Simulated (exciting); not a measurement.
# The O K edge of TaAgO₃ from the Bethe–Salpeter equation

TaAgO₃, cubic, space group Pm3̄m (No. 221), a = 3.999 Å. The absorbing O atom has two Ta at 2.00 Å as nearest neighbours. The all-electron program exciting solved the Bethe–Salpeter equation for the O K edge on LDA bands, with 29 empty bands on 4 × 4 × 4 k-points and a Lorentzian half width of 0.45 eV. The curves differ in how much of the interaction between the excited electron and the core hole they keep.

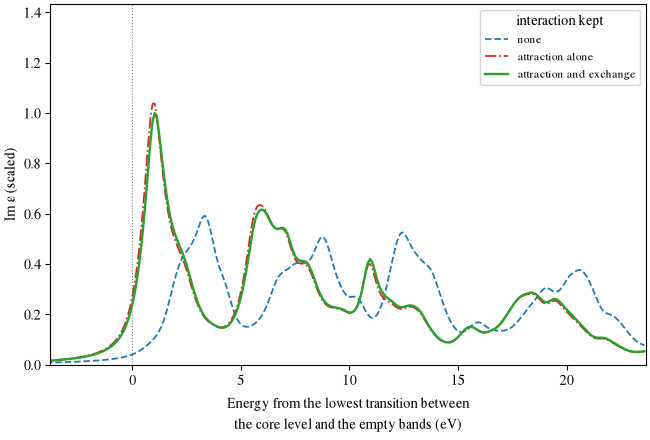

In the range drawn the curve without any interaction is highest at 3.3 eV, the one with the full interaction at 1.0 eV. Of the absorption drawn, the part below 3 eV rises from 12 to 28 %: the attraction between the electron and the hole moves weight down. The first bright line lies 0.1 eV above the plot's zero but 0.3 eV below the lowest transition that this mesh of k-points holds: the core hole attracts the electron, but whether it binds it this run doesn't tell. On 64 k-points such energies aren't converged. Fine structure above the first lines is partly a ripple of the mesh. The computed onset is no measured edge energy, so only energy differences are shown. The run says nothing on whether this crystal structure is the stable one.

Wall times in the study that this comes from, which may hold more runs than are used here (exciting, LDA, LAPW, TaAgO3, 5 atoms, k-mesh 4×4×4), on shared hosts:

| run | empty bands | hardware | runs | wall time |
| --- | --- | --- | --- | --- |
| SCF | – | 2 MPI ranks of Intel Xeon at 2.50GHz (Skylake/Cascade Lake) | 2 | 2.7 to 2.8 min each |
| core-level BSE | 29 | 2 MPI ranks of Intel Xeon at 2.50GHz (Skylake/Cascade Lake) | 1 | 67 min |
| independent-particle core spectrum, from stored matrix elements | 29 | 2 threads of Intel Xeon at 2.50GHz (Skylake/Cascade Lake) | 1 | 6 s |
| core-level BSE without exchange, from stored matrix elements | 29 | 2 threads of Intel Xeon at 2.50GHz (Skylake/Cascade Lake) | 1 | 2.6 min |

Each time is that of one step. Some steps read the files of earlier runs, which need not all be listed here.
